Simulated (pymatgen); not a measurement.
# Powder pattern of HoRuSi

HoRuSi is orthorhombic, space group Pnma (No. 62). This is a computed pattern, not a measured one: kinematic neutron intensities for neutrons of 1.1545 Å from 2° to 40°, with B factors of 0.2 to 0.4 Å², nuclear scattering alone. Lines under 0.5 % of the strongest are left out.

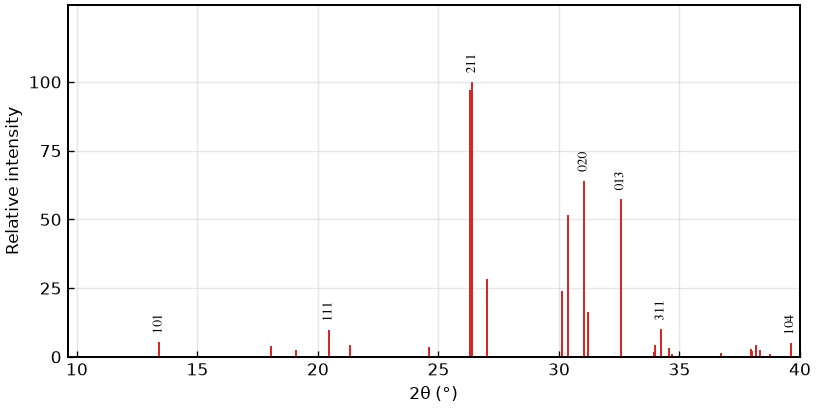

## Questions

1. What d belongs to the highest line, at 2θ = 26.41°?
2. Where would the line at 27.01° stand with neutrons of 1.8 Å?

## Answers

1. d = λ / (2 sin θ) = 1.1545 / (2 × sin 13.205°) = 2.527 Å; the planes are (211).
2. The spacing stays at 2.472 Å, so sin θ = 1.8 / (2 × 2.472) = 0.3641 and 2θ = 42.7°.

Cost of the run (pymatgen, neutron powder pattern, HoSiRu): 2.1 s of wall time on 1 thread of Arm Neoverse N1, shared host.
